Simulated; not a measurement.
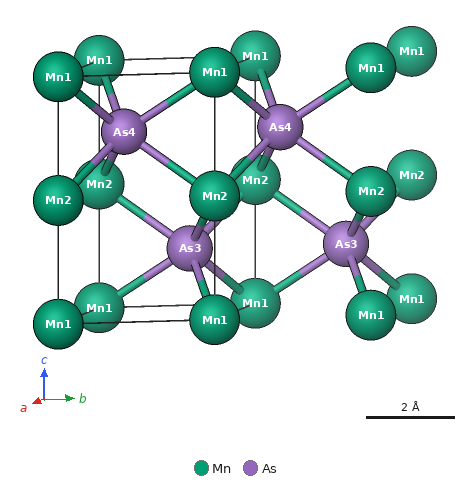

The input geometry (ball-and-stick view of the cell of the calculation, repeated 1 × 2 × 1, seen slightly off an axis; atoms are numbered from 1 in the order of the input). An atom can appear more than once, as a periodic image. Near neighbours in the periodic cell (some may lie outside the picture): Mn has 6 As at 2.57 Å; As has 6 Mn at 2.57 Å.

Single-point calculation of MnAs

System: MnAs (4 atoms in the cell).
Method: DFT PBEsol, scalar-relativistic, plane waves, PAW, spin-polarised.

The structure derives from an entry of the Crystallography Open Database. Figures and captions count atoms from 1; the log counts them from 0 in places.

## Output
```
Engine: dft, aarch64-unknown-linux-gnu
Pseudopotentials: kind: paw
Pseudopotential: Mn, paw, valence charge 15, recommended cutoff 420 eV (normal), Mn.paw
Pseudopotential: As, paw, valence charge 15, recommended cutoff 420 eV (normal), As.paw
Functional definition: PBEsol
  exchange = pbesol_x
  correlation = pbesol_c
Crystal: 4 atoms, lattice volume = 67.837 Å³
Basis set: ecut = 420 eV, 1339 PW (Γ), exchange–correlation on 50×50×80 points (8 copies of the dense FFT grid, shifted against one another)
Bands: 41, of which v1, the nominal top of the filled ones, is band 30 counted from 1 (29 counted from 0)
Symmetry: 24 space group operations
Space group: P63/mmc (ITA 194), of the structure as read, at distance tolerance 4.1e-5 Å
Magnetic group: BNS 194.263 (UNI 1493), of the structure as read, at distance tolerance 4.1e-5 Å
k-points: 21 of 144
Non-local potential: Mn, projectors of the file, l = 0: 3, l = 1: 2, l = 2: 3, l = 3: 1
Non-local potential: As, projectors of the file, l = 0: 2, l = 1: 2, l = 2: 3, l = 3: 1
PAW form: soft (Blöchl's): semilocal exchange-correlation on the pseudo side does not see the compensation charge
PAW frozen core: Mn, regenerated for the run's functional, and the local potential with it (the file was generated under x = pbe(κ = 0.804, μ = 0.2195149727645171), c = pbe(β = 0.06672455060314922))
PAW frozen core: As, regenerated for the run's functional, and the local potential with it (the file was generated under x = pbe(κ = 0.804, μ = 0.2195149727645171), c = pbe(β = 0.06672455060314922))
PAW one-centre angular grid: Mn, 590 points (default); XC on 64 Gauss nodes
PAW one-centre angular grid: As, 590 points (default); XC on 64 Gauss nodes
Initial density: superposition of atomic densities (chi_scale 0.1, normalization cell)
Starting moments: Σ|m| = 8 μB on 2 of 4 sites
Initial wavefunctions: pseudopotential atomic-orbital guess
Functional: x = pbesol(κ = 0.804, μ = 0.12345679012345678), c = pbesol(β = 0.046)
iter 1 solved again at ethr=2.10e-3 eV; its pass at ethr=3.10e-3 eV (dr2=1.26e0 eV) is discarded
SCF iter   1: F=—  HF=-17364.186568 eV  |F-HF|=—  |Δ(HF+E_count)|=         —  Δρ=4.08e-2 (↑1.80e-2 ↓4.08e-2)  dr2=1.26e0  dr2_m=3.82e-1  M=6.438 μB ∫|m|=7.144 μB  β_m=0.30  ethr=2.10e-3  ⟨swp⟩=1.1  Hψ=7755  notcnv=0
Mixer restart at iter 1: flushing history
preconditioner: auto → Kerker (q_TF=auto, 2.673 Å⁻¹)  [metal: Δε(μ)=0.043 eV  Ē_g=8.459 eV  σ=0.100 eV  W_gap=0.23  n_scr=22 (ndim 8)  ℏωp=22.1 eV  f_vac=0.000  D(μ)=2.12/eV (n_scr^D=22)]
spin=Collinear: Kerker preconditioning applied to the charge; magnetization (m = ρ↑ − ρ↓) channel mixes plain (no charge-response kernel on spin).
spin-set hold released at iteration 1 (the charge has settled, or the pull on large starting moments outlasts its swing): the magnetisation degrees of freedom join the quasi-Newton model from the next iteration; the mixer history was flushed
SCF iter   2: F=—  HF=-17364.147355 eV  |F-HF|=—  |Δ(HF+E_count)|=   3.92e-2  Δρ=2.34e-2 (↑2.04e-2 ↓2.34e-2)  dr2=3.23e-1  dr2_m=2.37e-1  M=6.439 μB ∫|m|=7.145 μB  β_m=0.48  ethr=2.10e-3  ⟨swp⟩=2.0  Hψ=2207  notcnv=0
SCF iter   3: F=—  HF=-17364.194992 eV  |F-HF|=—  |Δ(HF+E_count)|=   4.76e-2  Δρ=1.60e-2 (↑6.57e-3 ↓1.60e-2)  dr2=2.57e-1  dr2_m=5.03e-2  M=6.303 μB ∫|m|=7.052 μB  β_m=0.52  ethr=5.39e-4  ⟨swp⟩=2.4  Hψ=2768  notcnv=0  defer=96
SCF iter   4: F=—  HF=-17364.168522 eV  |F-HF|=—  |Δ(HF+E_count)|=   2.65e-2  Δρ=2.85e-3 (↑2.85e-3 ↓1.95e-3)  dr2=1.21e-2  dr2_m=8.78e-4  M=6.220 μB ∫|m|=6.968 μB  β_m=0.76  ethr=4.29e-4  ⟨swp⟩=2.0  Hψ=2288  notcnv=0  defer=105
SCF iter   5: F=—  HF=-17364.168138 eV  |F-HF|=—  |Δ(HF+E_count)|=   3.84e-4  Δρ=9.84e-4 (↑9.84e-4 ↓6.94e-4)  dr2=5.99e-4  dr2_m=2.81e-4  M=6.205 μB ∫|m|=6.931 μB  β_m=0.71  ethr=2.02e-5  ⟨swp⟩=2.1  Hψ=2540  notcnv=0  defer=108
SCF iter   6: F=—  HF=-17364.168269 eV  |F-HF|=—  |Δ(HF+E_count)|=   1.31e-4  Δρ=7.00e-4 (↑7.00e-4 ↓2.23e-4)  dr2=5.15e-4  dr2_m=5.89e-5  M=6.208 μB ∫|m|=6.933 μB  β_m=0.86  ethr=9.98e-7  ⟨swp⟩=2.0  Hψ=2452  notcnv=0  defer=108
SCF iter   7: F=—  HF=-17364.168296 eV  |F-HF|=—  |Δ(HF+E_count)|=   2.71e-5  Δρ=3.40e-4 (↑3.40e-4 ↓9.07e-5)  dr2=1.07e-4  dr2_m=1.43e-5  M=6.212 μB ∫|m|=6.938 μB  β_m=0.81  ethr=8.59e-7  ⟨swp⟩=2.0  Hψ=2140  notcnv=0  defer=108
SCF iter   8: F=—  HF=-17364.168279 eV  |F-HF|=—  |Δ(HF+E_count)|=   1.69e-5  Δρ=6.32e-5 (↑3.04e-5 ↓6.32e-5)  dr2=2.27e-6  dr2_m=9.79e-7  M=6.213 μB ∫|m|=6.940 μB  β_m=0.90  ethr=1.78e-7  ⟨swp⟩=2.0  Hψ=2509  notcnv=0  defer=108
SCF iter   9: F=—  HF=-17364.168278 eV  |F-HF|=—  |Δ(HF+E_count)|=   1.39e-6  Δρ=3.08e-5 (↑2.51e-5 ↓3.08e-5)  dr2=1.95e-6  dr2_m=2.11e-8  M=6.213 μB ∫|m|=6.940 μB  β_m=0.95  ethr=3.78e-9  ⟨swp⟩=2.5  Hψ=2921  notcnv=0  defer=108
iter 10 met the thresholds in force, and the SCF goes on: an eigenvalue changes by 1.05 meV, over its tolerance of 0.50 meV (output.eigenvalues, Limitations)
SCF iter  10: F=-17364.168277 eV  HF=-17364.168277 eV  |F-HF|=6.24e-8  |Δ(HF+E_count)|=   2.05e-7  Δρ=6.93e-6 (↑5.68e-6 ↓6.93e-6)  dr2=9.23e-8  dr2_m=8.16e-10  M=6.213 μB ∫|m|=6.941 μB  β_m=0.98  ethr=1.67e-10  ⟨swp⟩=7.0  Hψ=7307  notcnv=0
SCF iter  11: F=-17364.168277 eV  HF=-17364.168277 eV  |F-HF|=4.18e-10  |Δ(HF+E_count)|=   5.91e-9  Δρ=7.96e-7 (↑7.96e-7 ↓7.23e-7)  dr2=1.64e-9  dr2_m=3.71e-11  M=6.213 μB ∫|m|=6.941 μB  ethr=1.54e-10  ⟨swp⟩=2.0  Hψ=4815  notcnv=0
SCF 1 converged in 11 iterations: F = -17364.168277 eV  dr2 = 1.64e-9
  greatest PAW one-centre occupation: 1.002 electrons in one spin orbital (limit 2), on the Mn atom at site 1 (counted from 0), in its partial waves of l = 1
```

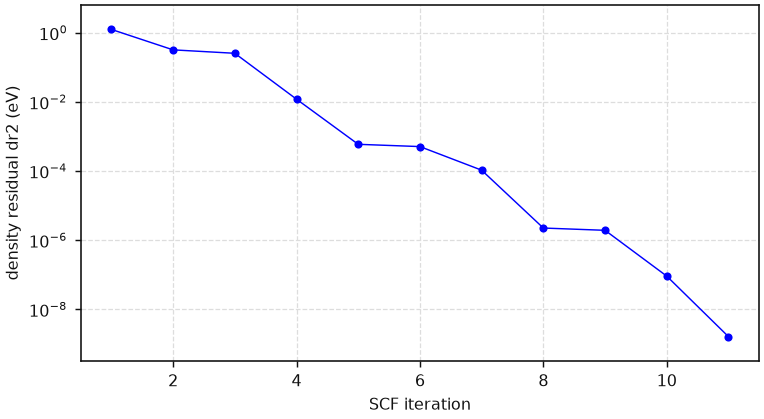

Convergence of the self-consistent field: density residual dr2 against the SCF iteration. The residual falls at every step.

```
SCF converged after 11 iterations
an eigenvalue changed by more than its tolerance at an iteration that met the thresholds in force, so the SCF went on 1 time: the last check found none over its tolerance
Magnetization: 6.2134 μB (33.1067 up, 26.8933 down)
Absolute magnetization: 6.9381 μB (∫|ρ↑−ρ↓|, with the PAW one-centre terms)
Spin contamination: 0.2414 ħ² per cell (⟨S²⟩ above its minimum at these occupations)
Per-site moments (μB) at R_I (Å): [(3.1161661184246747, 1.0607147667890535), (3.1161661184246747, 1.0607147667890535), (-0.11993083996316477, 1.0607147667890535), (-0.11993083996316489, 1.0607147667890535)]
Free energy (F): -17364.168277 eV
Harris-Foulkes:  -17364.168277 eV  (|F-HF|=4.18e-10)
Internal energy: -17364.156406 eV  (E = F + TS)
E sigma→0 (E₀):  -17364.162342 eV
Entropy (-TS):   -0.011871 eV (-2.968 meV/atom)
Fermi energy:    13.148443 eV
--- Per-component energies (eV) ---
  E_band       = -921.309122
  E_kinetic    = 812.919889
  E_local      = -7134.831724  (includes V_loc(G=0)·N_el)
  E_nonlocal   = -840.669571
  E_hartree    = 3416.034706
  E_xc         = -381.137508
  E_vxc        = -446.134181  (∫ρ·V_xc dr)
  E_paw        = -6133.987486  (= ΣΔE_a)
  E_vpaw       = -144.663744  (= ΣTr[D̂ρ^β])
  E_aug_tail   = -0.000007  (compensation charges beyond the density's cutoff)
  E_ewald      = -7104.756863
  E_core_change = 2.272158  (= ΣΔE_core)
  E_smearing   = -0.011871  (= −TS)
  E_closure    = -0.000000  (closes the sum)
  Σ components = -17364.168277   (vs F -17364.168277, Δ=0.00e0)
--- Forces (eV/Å), atoms counted from 1 ---
  atom   1  Mn     0.00000000     0.00000000     0.00000000
  atom   2  Mn    -0.00000000     0.00000000     0.00000000
  atom   3  As     0.00000000    -0.00000000    -0.00000000
  atom   4  As    -0.00000000     0.00000000     0.00000000
  max |Σ_I F_I| component: 1.05e-30 eV/Å
--- Stress (GPa, compression-positive) ---
       -7.979803       0.000000       0.000000
       -0.000000      -7.979803      -0.000000
        0.000000      -0.000000     -10.504285
  P = ⅓ Tr σ = -8.8213 GPa (-88.213 kbar)
--- Band table (eV; the first three rows and the last of 42) ---
  k-point 0 ↑: bands = ["-67.6398", "-67.6310", "-36.5940", "-36.5940", "-36.5844", "-36.5844", "-36.4091", "-36.3096", "-22.5649", "-22.5649", "-22.5588", "-22.5588", "-22.5538", "-22.5528", "-22.5487", "-22.5487", "-22.5475", "-22.5475", "-0.0715", "2.4720", "6.6393", "8.9583", "8.9583", "9.7131", "10.2471", "10.2471", "10.4566", "10.4566", "11.3366", "11.3366", "12.7057", "13.6787", "13.6787", "14.6064", "15.9959", "15.9959", "16.8736", "18.1050", "19.8881", "19.8881", "22.9889"]
  k-point 1 ↑: bands = ["-67.6385", "-67.6323", "-36.5926", "-36.5926", "-36.5858", "-36.5858", "-36.3946", "-36.3242", "-22.5640", "-22.5640", "-22.5597", "-22.5597", "-22.5537", "-22.5529", "-22.5485", "-22.5485", "-22.5477", "-22.5477", "0.1744", "1.8604", "7.5721", "9.1330", "9.1330", "9.7643", "10.1929", "10.1929", "10.3536", "10.3536", "11.0412", "11.0412", "12.3841", "13.3093", "14.2314", "14.2314", "15.7993", "15.7993", "17.3838", "19.0320", "19.9329", "19.9329", "21.5055"]
  k-point 2 ↑: bands = ["-67.6354", "-67.6354", "-36.5892", "-36.5892", "-36.5892", "-36.5892", "-36.3595", "-36.3595", "-22.5619", "-22.5619", "-22.5619", "-22.5619", "-22.5533", "-22.5533", "-22.5481", "-22.5481", "-22.5481", "-22.5481", "0.8755", "0.8755", "9.2061", "9.2061", "9.6112", "9.6112", "9.6112", "9.6112", "10.6404", "10.6404", "10.6404", "10.6404", "12.1031", "12.1031", "15.1652", "15.1652", "15.1652", "15.1652", "18.5666", "18.5666", "20.3501", "20.3501", "20.3501"]
  k-point 20 ↓: bands = ["-64.2498", "-64.2498", "-33.2166", "-33.2166", "-33.2159", "-33.2159", "-33.1509", "-33.1509", "-22.5833", "-22.5833", "-22.5828", "-22.5828", "-22.5753", "-22.5753", "-22.5688", "-22.5688", "-22.5685", "-22.5685", "2.3643", "2.3643", "8.2071", "8.2071", "8.7141", "8.7141", "10.9429", "10.9429", "13.5591", "13.5591", "13.7008", "13.7008", "14.3106", "14.3106", "14.5909", "14.5909", "17.1513", "17.1513", "19.2525", "19.2525", "20.6555", "20.6555", "23.0909"]
--- Löwdin populations: 4 sites ---
  site symbol       q [e]    m [muB]
     0     Mn     14.3044     3.3122
     1     Mn     14.3044     3.3122
     2     As     15.5429    -0.2094
     3     As     15.5429    -0.2094
  spilling = 0.005090 (of n_electrons = 60.000000)
```

## File populations.tsv
```
# site	symbol	l	j	q_up	q_dn
# orbitals = lowdin
# n_electrons = 60.000000
# spilling = 0.005090
0	Mn	0_3S	-	0.999360	0.999450
0	Mn	0_4S	-	0.285386	0.236933
0	Mn	1_3P	-	2.997929	2.997808
0	Mn	2_3D	-	4.525661	1.261898
1	Mn	0_3S	-	0.999360	0.999450
1	Mn	0_4S	-	0.285386	0.236933
1	Mn	1_3P	-	2.997929	2.997808
1	Mn	2_3D	-	4.525661	1.261898
2	As	0_4S	-	0.890974	0.859359
2	As	1_4P	-	1.776252	2.017587
2	As	2_3D	-	4.999528	4.999179
3	As	0_4S	-	0.890974	0.859359
3	As	1_4P	-	1.776252	2.017587
3	As	2_3D	-	4.999528	4.999179
```

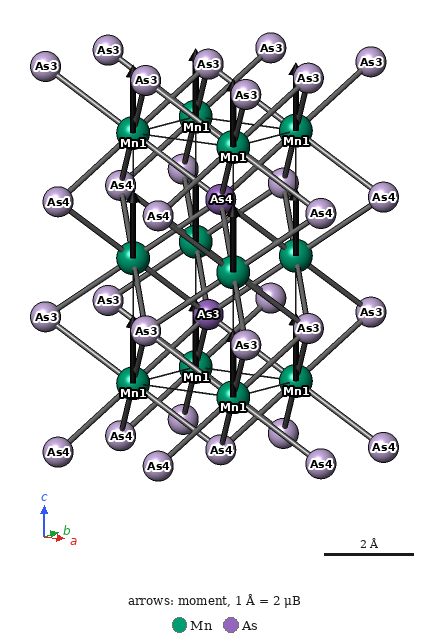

Magnetic moments of the sites as black arrows (ball-and-stick view of the cell of the calculation, seen slightly off an axis; neighbours outside the cell are drawn fainter; atoms are numbered from 1 in the order of the input); small moments hardly show. The run is collinear, so the axis drawn is arbitrary. Site moments: Mn1, Mn2 (3.12 μB); As3, As4 (−0.12 μB). They are counted near the atoms and needn't add up to the moment of the cell.

The run was set up as follows.

## Input file
```yaml
crystal:
  lattice:
    - [3.71, 0.0, 0.0]
    - [-1.855, 3.212954248, 0.0]
    - [0.0, 0.0, 5.691]
  atoms:
    - { symbol: Mn, position: [0.0, 0.0, 0.0], spin: 4.0 }
    - { symbol: Mn, position: [0.0, 0.0, 0.5], spin: 4.0 }
    - { symbol: As, position: [0.3333333333, 0.6666666667, 0.25] }
    - { symbol: As, position: [0.6666666667, 0.3333333333, 0.75] }
basis:
  ecutwfc: 420
kpoints:
  mp_grid: { grid: [6, 6, 4] }
hamiltonian:
  xc: pbesol
scf:
  occupations: { method: gaussian, width: 0.1 }
  lower_state_search: "off"
output:
  forces: true
  stress: true
  eigenvalues: true
  populations: true
magnetization:
  spin_polarized: true
```

Launch command:
```bash
dft run input.yaml --threads 1 --pin off --max-ram 2560MiB --backend cpu --events-out ev --progress --plain --runs-dir out
```

## Key numbers

- outcome: converged
- space group (tolerance 0.01 Å): P6₃/mmc (194)
- electrons treated: 60
- free energy: −17364.1683 eV
- Fermi energy: 13.148 eV
- gap on the k-point mesh: none (metallic)
- net moment of the cell: 6.21 μB
- integrated absolute moment: 6.94 μB
- pressure: −8.82 GPa
- largest force (length of the vector): under 0.001 eV/Å
- hardware: 1 thread of Arm Neoverse V2, 24 GiB of memory available, shared host
- wall time: 8.8 s
- peak memory: 0.39 GiB

## Remarks

The cell is under a tension of 8.8 GPa at this level, so it is not at its equilibrium volume.
